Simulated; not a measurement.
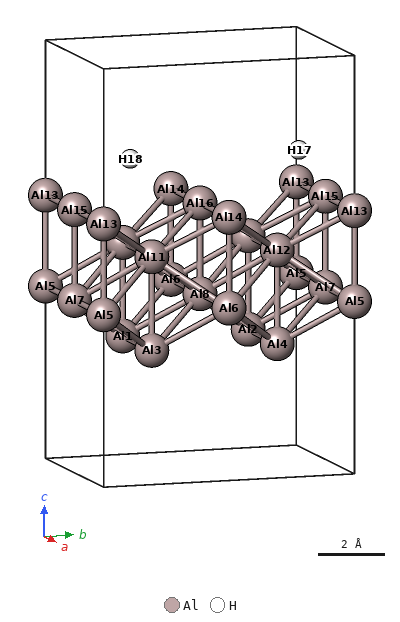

**Figure 1.** The input geometry (ball-and-stick view of the cell of the calculation, with the vacuum cut short, seen slightly off an axis; atoms are numbered from 1 in the order of the input). An atom can appear more than once, as a periodic image.

Single-point calculation, with input and output: Al8H

System: Al8H (slab, 18 atoms in the cell).
Method: DFT PBE, scalar-relativistic, plane waves, PAW, PAW set soft_1, no spin polarisation.

The structure derives from an entry of the Crystallography Open Database. Figures and captions count atoms from 1; the log counts them from 0 in places.

## Input file
```yaml
crystal:
  lattice:
    - [5.7135165837, 0.0, 0.0]
    - [0.0, 8.0801326415, 0.0]
    - [0.0, 0.0, 22.2432786975]
  atoms:
    - { symbol: Al, position: [0.25, 0.25, 0.179829604] }
    - { symbol: Al, position: [0.25, 0.75, 0.179829604] }
    - { symbol: Al, position: [0.75, 0.25, 0.179829604] }
    - { symbol: Al, position: [0.75, 0.75, 0.179829604] }
    - { symbol: Al, position: [0.0, 0.0, 0.2440458181] }
    - { symbol: Al, position: [0.0, 0.5, 0.2440458181] }
    - { symbol: Al, position: [0.5, 0.0, 0.2440458181] }
    - { symbol: Al, position: [0.5, 0.5, 0.2440458181] }
    - { symbol: Al, position: [0.25, 0.25, 0.3102598702] }
    - { symbol: Al, position: [0.25, 0.75, 0.3102598702] }
    - { symbol: Al, position: [0.75, 0.25, 0.3102598702] }
    - { symbol: Al, position: [0.75, 0.75, 0.3102598702] }
    - { symbol: Al, position: [0.0, 0.0, 0.370596386] }
    - { symbol: Al, position: [0.0, 0.5, 0.370596386] }
    - { symbol: Al, position: [0.5, 0.0, 0.370596386] }
    - { symbol: Al, position: [0.5, 0.5, 0.370596386] }
    - { symbol: H, position: [0.75, -0.1639824566, 0.4483726897] }
    - { symbol: H, position: [0.75, 0.1639824566, 0.4483726897] }
basis:
  ecutwfc: 420
kpoints:
  mp_grid: { grid: [5, 4, 1] }
hamiltonian:
  xc: pbe
  pseudopotentials: { kind: paw, paw: { folder: soft_1 } }
scf:
  occupations: { method: gaussian, width: 0.1 }
output:
  forces: true
  eigenvalues: true
  write_density: true
  write_potential: true
  elf: true
  volumetric_format: npy
efield:
  axis: 3
  dipole_correction: true
  ramp_width: 0.04
```

Run as:
```bash
dft run input.yaml --threads 1 --pin off --max-ram 3072MiB --backend cpu --events-out ev --progress --plain --runs-dir out
```

## Log
```
Engine: dft, aarch64-unknown-linux-gnu
Pseudopotentials: kind: paw
Pseudopotential: Al, paw, valence charge 3, recommended cutoff 420 eV (normal), [file]
Pseudopotential: H, paw, valence charge 1, recommended cutoff 420 eV (normal), [file]
Functional definition: PBE
  parameter kappa = 0.804
  parameter beta = 0.06672455060314922
  exchange = pbe_x(kappa = kappa, mu = beta*pi^2/3)
  correlation = pbe_c(beta = beta)
Crystal: 18 atoms, lattice volume = 1026.883 Å³
Basis set: ecut = 420 eV, 20155 PW (Γ), exchange–correlation on 80×120×300 points (8 copies of the dense FFT grid, shifted against one another)
Bands: 43, of which v1, the nominal top of the filled ones, is band 25 counted from 1 (24 counted from 0)
Symmetry: 4 space group operations
Space group: Pmm2 (ITA 25), of the structure as read, at distance tolerance 1.0e-4 Å
k-points: 9 of 20
Non-local potential: Al, projectors of the file, l = 0: 2, l = 1: 2, l = 2: 1
Non-local potential: H, projectors of the file, l = 0: 2, l = 1: 1
PAW form: soft (Blöchl's): semilocal exchange-correlation on the pseudo side does not see the compensation charge
PAW one-centre angular grid: Al, 110 points (default); XC on 64 Gauss nodes
PAW one-centre angular grid: H, 110 points (default); XC on 64 Gauss nodes
Initial wavefunctions: pseudopotential atomic-orbital guess
Functional: x = pbe(κ = 0.804, μ = 0.2195149727645171), c = pbe(β = 0.06672455060314922)
SCF iter   1: F=—  HF=-8626.204111 eV  |F-HF|=—  |Δ(HF+E_count)|=         —  Δρ=1.76e-2  dr2=1.49e1  ethr=3.10e-3  p=0.000 e·Å  D=5.18e-8 V/Å  ΔV_dip=-0.00 eV  dr2_dipole=1.14e0  V_vac-E_F(+/−)=6.23/6.23 eV  ⟨swp⟩=9.6  Hψ=2459  notcnv=0
efield: sawtooth ramp at fractional position 0.7941 (placed from the atoms, in the widest stretch of the axis that holds none; the zero of the levels goes with the place), width 0.0400; the density the first Hamiltonian is built on has a dipole p = 0.000 e·Å; the dipole correction subtracts the counter field D = 5.18e-8 V/Å, which shifts the + side's vacuum level by -0.00 eV against the − side's; the planar-averaged density in the ramp window peaks in size at 7.3e-7 e/Å³
preconditioner: auto → LDOS  [metal: Δε(μ)=0.043 eV  Ē_g=6.147 eV  σ=0.100 eV  W_gap=0.24  n_scr=84 (ndim 8)  ℏωp=8.2 eV  f_vac=0.552  D(μ)=10.56/eV (n_scr^D=36)  β→1.0]
SCF iter   2: F=—  HF=-8623.255812 eV  |F-HF|=—  |Δ(HF+E_count)|=    2.95e0  Δρ=7.55e-3  dr2=1.07e0  ethr=3.10e-3  p=-0.340 e·Å  D=-5.99e-2 V/Å  ΔV_dip=1.33 eV  dr2_dipole=4.10e-5  V_vac-E_F(+/−)=5.36/4.02 eV  ⟨swp⟩=4.0  Hψ=971  notcnv=0  defer=81
SCF iter   3: F=—  HF=-8623.311112 eV  |F-HF|=—  |Δ(HF+E_count)|=   5.53e-2  Δρ=2.16e-3  dr2=1.37e-1  ethr=2.14e-3  p=-0.273 e·Å  D=-4.81e-2 V/Å  ΔV_dip=1.07 eV  dr2_dipole=9.39e-3  V_vac-E_F(+/−)=5.37/4.29 eV  ⟨swp⟩=2.4  Hψ=576  notcnv=0  defer=81
SCF iter   4: F=—  HF=-8623.296254 eV  |F-HF|=—  |Δ(HF+E_count)|=   1.49e-2  Δρ=8.11e-4  dr2=1.31e-2  ethr=2.74e-4  p=-0.291 e·Å  D=-5.13e-2 V/Å  ΔV_dip=1.14 eV  dr2_dipole=6.95e-4  V_vac-E_F(+/−)=5.26/4.12 eV  ⟨swp⟩=2.9  Hψ=664  notcnv=0  defer=72
SCF iter   5: F=—  HF=-8623.295643 eV  |F-HF|=—  |Δ(HF+E_count)|=   6.11e-4  Δρ=3.38e-4  dr2=2.75e-3  ethr=2.62e-5  p=-0.289 e·Å  D=-5.10e-2 V/Å  ΔV_dip=1.13 eV  dr2_dipole=2.48e-5  V_vac-E_F(+/−)=5.21/4.07 eV  ⟨swp⟩=2.6  Hψ=563  notcnv=0  defer=72
SCF iter   6: F=—  HF=-8623.295518 eV  |F-HF|=—  |Δ(HF+E_count)|=   1.25e-4  Δρ=9.98e-5  dr2=1.83e-4  ethr=5.50e-6  p=-0.287 e·Å  D=-5.06e-2 V/Å  ΔV_dip=1.13 eV  dr2_dipole=2.42e-9  V_vac-E_F(+/−)=5.19/4.06 eV  ⟨swp⟩=2.7  Hψ=531  notcnv=0  defer=72
SCF iter   7: F=—  HF=-8623.295533 eV  |F-HF|=—  |Δ(HF+E_count)|=   1.43e-5  Δρ=2.57e-5  dr2=1.84e-5  ethr=3.67e-7  p=-0.286 e·Å  D=-5.03e-2 V/Å  ΔV_dip=1.12 eV  dr2_dipole=2.72e-7  V_vac-E_F(+/−)=5.18/4.06 eV  ⟨swp⟩=2.4  Hψ=539  notcnv=0  defer=72
SCF iter   8: F=—  HF=-8623.295385 eV  |F-HF|=—  |Δ(HF+E_count)|=   1.47e-4  Δρ=9.05e-6  dr2=2.49e-6  ethr=3.68e-8  p=-0.285 e·Å  D=-5.03e-2 V/Å  ΔV_dip=1.12 eV  dr2_dipole=2.06e-8  V_vac-E_F(+/−)=5.18/4.06 eV  ⟨swp⟩=2.4  Hψ=629  notcnv=0  defer=74
SCF iter   9: F=—  HF=-8623.295387 eV  |F-HF|=—  |Δ(HF+E_count)|=   1.42e-6  Δρ=2.26e-6  dr2=2.30e-7  ethr=4.97e-9  p=-0.285 e·Å  D=-5.03e-2 V/Å  ΔV_dip=1.12 eV  dr2_dipole=9.81e-9  V_vac-E_F(+/−)=5.18/4.06 eV  ⟨swp⟩=2.3  Hψ=500  notcnv=0  defer=74
SCF iter  10: F=-8623.295387 eV  HF=-8623.295387 eV  |F-HF|=3.53e-8  |Δ(HF+E_count)|=   1.64e-7  Δρ=6.40e-7  dr2=1.05e-8  ethr=2.00e-10  p=-0.285 e·Å  D=-5.03e-2 V/Å  ΔV_dip=1.12 eV  dr2_dipole=1.54e-10  V_vac-E_F(+/−)=5.18/4.06 eV  ⟨swp⟩=30.8  Hψ=4148  notcnv=0
SCF 1 converged in 10 iterations: F = -8623.295387 eV  dr2 = 1.05e-8
  greatest PAW one-centre occupation: 0.484 electrons in one spin orbital (limit 2), on the Al atom at site 3 (counted from 0), in its partial waves of l = 0
```

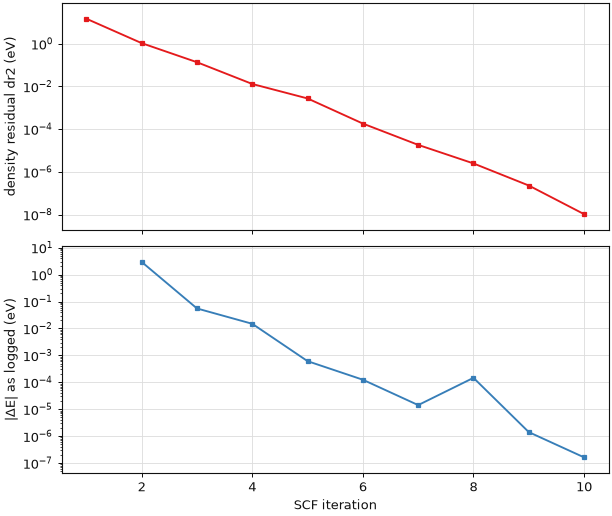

**Figure 2.** Convergence of the self-consistent field: density residual dr2 and size of the energy change against the SCF iteration. The residual falls at every step.

```
WARN: The output density's exchange-correlation potential varies sharply where the density is thin. Do not read a vacuum level from v_tot or v_xc, or from such a field of the output density. On a cell that repeats whose density bears no net charge and no dipole along the vacuum's axis use v_es (v_loc + v_h of the components); under efield.dipole_correction with no amplitude use v_es + v_field, which holds any external_charges[].barrier, or the levels of the report's work_function block, which leave it out; under a non-zero efield.amplitude the vacuum is tilted and has no level; on a cell that repeats and bears such a dipole with no correction it is tilted too, and efield.dipole_correction with no amplitude gives each side of its ramp a level where efield: is served; in a cell that repeats whose density bears a net charge (total_charge, or a fill off its count) it is curved and has none; of a slab under crystal.periodic whose density bears no net charge use v_es, which has a level on each side, short of where the two are joined; of another it falls or rises all the way out and has none; of a slab beside external_charges read slab_vacuum_level instead, which it has where they leave it neutral. The grid or the basis barely resolves most such structure, and the values can differ between equally converged runs; as a rule a tighter scf.convergence.dr2_threshold does not remove it. Where the density itself ripples (under the LDA too) a higher basis.ecutwfc lessens it. The files hold the spikes' plane waves up to the density's cutoff. Files: v_tot_of_output_density and the like, and their columns of v_z.tsv (output.write_potential); v_xc_of_output_density and the like, and their columns of v_comp_z.tsv (output.write_potential_components). Measured: with its Gaussian average of σ = 0.25 Å subtracted twice, the exchange-correlation potential is over 0.1 eV at 2 of the grid points where the equally averaged density (valence and model cores) is under 1e-3 e/Å³, and 0.220 eV at the most among them, at an averaged density of 1.5e-8 e/Å³. The input density's (outcome.potential() and, of a run that writes arrays, v_tot and v_xc) is over 0.1 eV, so measured, at 6 points of its own thin density, 0.134 eV at the most. See output.write_potential in the manual, Limitations
SCF converged after 10 iterations
Free energy (F): -8623.295387 eV
Harris-Foulkes:  -8623.295387 eV  (|F-HF|=3.53e-8)
Internal energy: -8623.234297 eV  (E = F + TS)
E sigma→0 (E₀):  -8623.264842 eV
Entropy (-TS):   -0.061090 eV (-3.394 meV/atom)
Fermi energy:    -1.298020 eV
Dipole field:    D = -0.050291 V/Å  (p = -0.285399 e·Å, saw-weighted, corrected)
Work function:   Φ+ = 5.1776 eV   Φ− = 4.0590 eV
Levels:          The Fermi level and band energies are counted from a zero that moves with the ramp; work functions are not
--- Per-component energies (eV) ---
  E_band       = -258.878524
  E_kinetic    = 353.438370
  E_local      = -9233.628372  (includes V_loc(G=0)·N_el)
  E_nonlocal   = 162.524112
  E_hartree    = 4490.041501
  E_xc         = -601.203284
  E_vxc        = -463.367975  (∫ρ·V_xc dr)
  E_paw        = -7510.201568  (= ΣΔE_a)
  E_vpaw       = -56.206745  (= ΣTr[D̂ρ^β])
  E_aug_tail   = -0.001518  (compensation charges beyond the density's cutoff)
  E_efield     = 0.007177  (sawtooth field / dipole correction)
  E_vefield    = -1.721259  (∫n·V_field dr)
  E_ewald      = 3715.789287
  E_smearing   = -0.061090  (= −TS)
  E_closure    = -0.000000  (closes the sum)
  Σ components = -8623.295387   (vs F -8623.295387, Δ=0.00e0)
--- Forces (eV/Å), atoms counted from 1 ---
  atom   1  Al    -0.00000000    -0.01914623     0.30710443
  atom   2  Al    -0.00000000     0.01914623     0.30710443
  atom   3  Al    -0.00000000    -0.01992130     0.19501683
  atom   4  Al    -0.00000000     0.01992130     0.19501683
  atom   5  Al     0.18131329     0.00000000    -0.30555547
  atom   6  Al     0.05212765     0.00000000    -0.28681459
  atom   7  Al    -0.18131329    -0.00000000    -0.30555547
  atom   8  Al    -0.05212765    -0.00000000    -0.28681459
  atom   9  Al    -0.00000000     0.01875503     0.00326027
  atom  10  Al     0.00000000    -0.01875503     0.00326027
  atom  11  Al    -0.00000000     0.05425679     0.06004871
  atom  12  Al    -0.00000000    -0.05425679     0.06004871
  atom  13  Al    -0.39533330     0.00000000     1.20364003
  atom  14  Al    -0.07440287    -0.00000000     0.12936120
  atom  15  Al     0.39533330    -0.00000000     1.20364003
  atom  16  Al     0.07440287     0.00000000     0.12936120
  atom  17  H      0.00000000     0.29771590    -1.30605789
  atom  18  H      0.00000000    -0.29771590    -1.30605789
  max |Σ_I F_I| component: 7.05e-6 eV/Å
--- Band table (eV; the first three rows and the last of 9) ---
  k-point 0: bands = ["-11.5178", "-9.3538", "-9.2562", "-9.0942", "-7.1073", "-7.0693", "-6.9288", "-6.8907", "-5.9329", "-5.1005", "-5.0427", "-4.8720", "-4.7611", "-4.7288", "-4.6586", "-3.8422", "-3.7786", "-3.3811", "-3.1629", "-2.9258", "-2.8564", "-2.3215", "-2.0266", "-1.9574", "-1.6113", "-1.5949", "-1.3623", "-0.9988", "-0.9332", "0.0913", "0.4212", "0.4698", "0.6412", "0.7375", "0.7736", "0.7930", "0.8603", "0.8923", "1.4159", "1.7084", "2.0841", "2.3755", "2.4551"]
  k-point 1: bands = ["-11.3777", "-10.2640", "-8.9625", "-8.2318", "-7.6591", "-6.9715", "-6.9321", "-5.9428", "-5.8922", "-5.8562", "-5.7515", "-4.8077", "-4.6546", "-4.5317", "-4.4199", "-3.9008", "-3.8949", "-3.4081", "-3.3336", "-3.2491", "-2.6657", "-2.4340", "-1.8811", "-1.6093", "-1.3255", "-1.3240", "-1.2495", "-0.7916", "-0.5897", "-0.5149", "-0.2538", "-0.1310", "0.0210", "0.4002", "0.7295", "1.0851", "1.4517", "1.5334", "1.6309", "1.7691", "1.8810", "1.9762", "2.1738"]
  k-point 2: bands = ["-10.9724", "-10.9441", "-8.5978", "-8.5437", "-6.5775", "-6.5524", "-6.5478", "-6.5174", "-6.4988", "-6.4917", "-5.6812", "-5.4154", "-4.3406", "-4.2027", "-4.1686", "-4.1572", "-3.9780", "-3.8909", "-3.1336", "-2.4558", "-2.2317", "-2.2294", "-2.2076", "-2.1563", "-1.7098", "-1.4248", "-1.0187", "-0.9918", "-0.9623", "-0.6782", "0.1061", "0.2722", "0.4224", "0.4265", "0.4279", "0.6804", "1.0957", "1.4755", "1.9084", "1.9467", "1.9554", "2.1734", "2.2027"]
  k-point 8: bands = ["-10.2557", "-10.2268", "-9.3639", "-9.3356", "-7.8917", "-7.8331", "-7.0082", "-6.9522", "-5.8131", "-5.8002", "-5.0426", "-4.9579", "-4.9436", "-4.7131", "-4.0841", "-3.8619", "-3.3579", "-3.2216", "-2.7071", "-2.5379", "-2.4007", "-2.3810", "-2.2551", "-1.8042", "-1.3050", "-1.1748", "-0.7313", "-0.0654", "-0.0181", "-0.0112", "0.1804", "0.2135", "0.7810", "0.9136", "1.3702", "1.4108", "1.7561", "1.8392", "1.9010", "1.9220", "2.5278", "2.6113", "2.6440"]
```

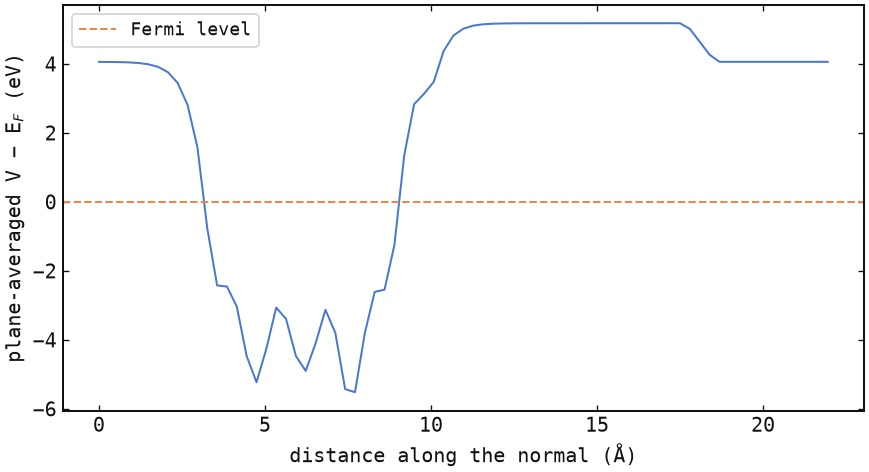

**Figure 3.** Plane average of the electrostatic potential energy of an electron across the cell, from the Fermi level. The vacuum level lies 5.18 eV above the Fermi level on the upper side and 4.06 eV on the lower.

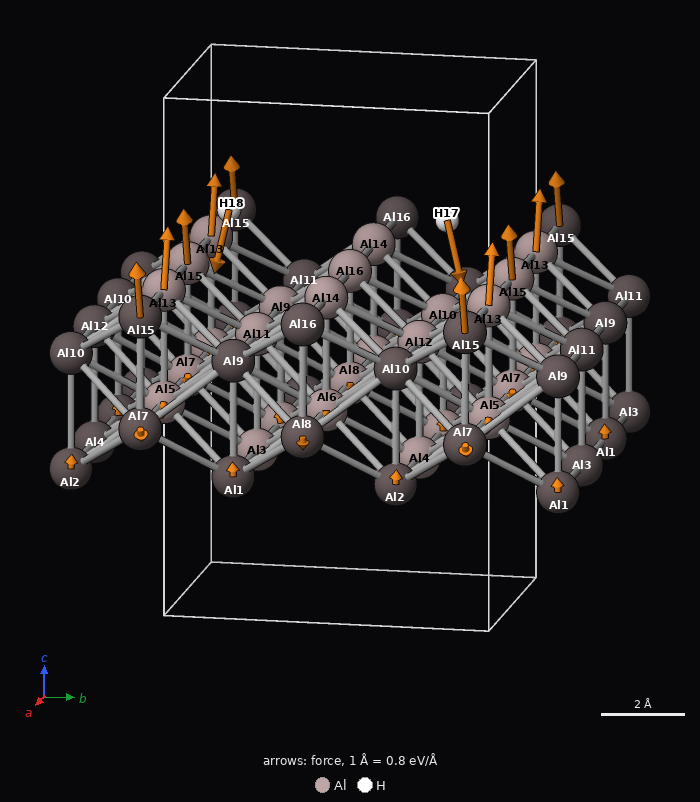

**Figure 4.** Forces on the atoms as orange arrows (ball-and-stick view of the cell of the calculation, with the vacuum cut short, seen slightly off an axis; neighbours outside the cell are drawn fainter; atoms are numbered from 1 in the order of the input); the smallest are left out. The largest act on H17, H18 (1.34 eV/Å); Al13, Al15 (1.27 eV/Å). The geometry is not a stationary point of this energy.

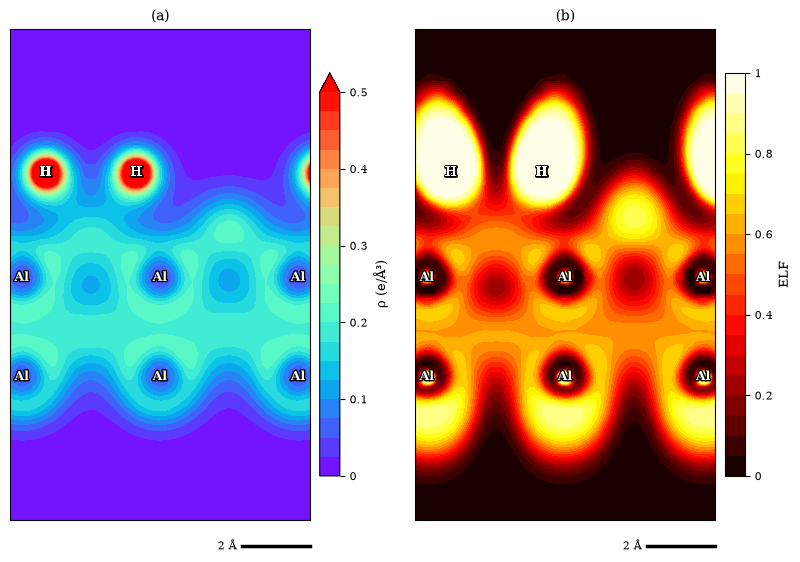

**Figure 5.** (a) valence pseudo-density; (b) ELF on the (100) plane of the calculation cell, a cut from vacuum to vacuum. Atoms in the plane: Al and H. Al–Al (2.90 Å): ρ is about 0.2 e/Å³ halfway; the ELF is about 0.60 at the midpoint (no localised pair between them). The density dies away to nearly zero in the vacuum. The fields are those of the smooth PAW valence density.

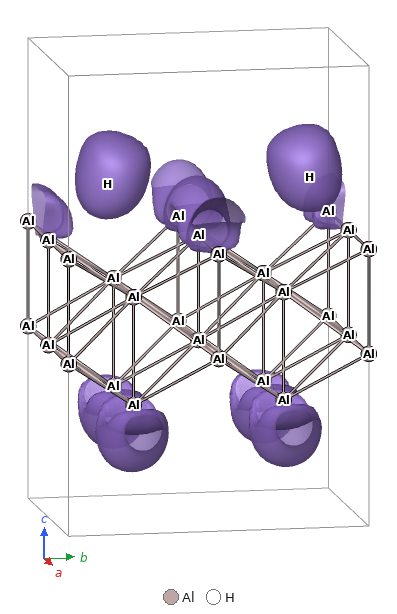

**Figure 6.** Isosurface of the ELF at 0.75 (purple), seen slightly off an axis. Core shells and regions of very low density are left out. Sticks mark near contacts.

## Summary

- outcome: converged
- electrons treated: 50
- free energy: −8623.2954 eV
- work function, top face: 5.18 eV
- work function, bottom face: 4.06 eV
- Fermi energy: −1.298 eV
- gap on the k-point mesh: none (metallic)
- work function (upper face): 5.18 eV
- largest force (length of the vector): 1.340 eV/Å
- hardware: 1 thread of Arm Neoverse V2, 24 GiB of memory available, shared host
- wall time: 50 s
- peak memory: 0.93 GiB

Warnings of the run: the exchange-correlation potential is rough where the density is thin.
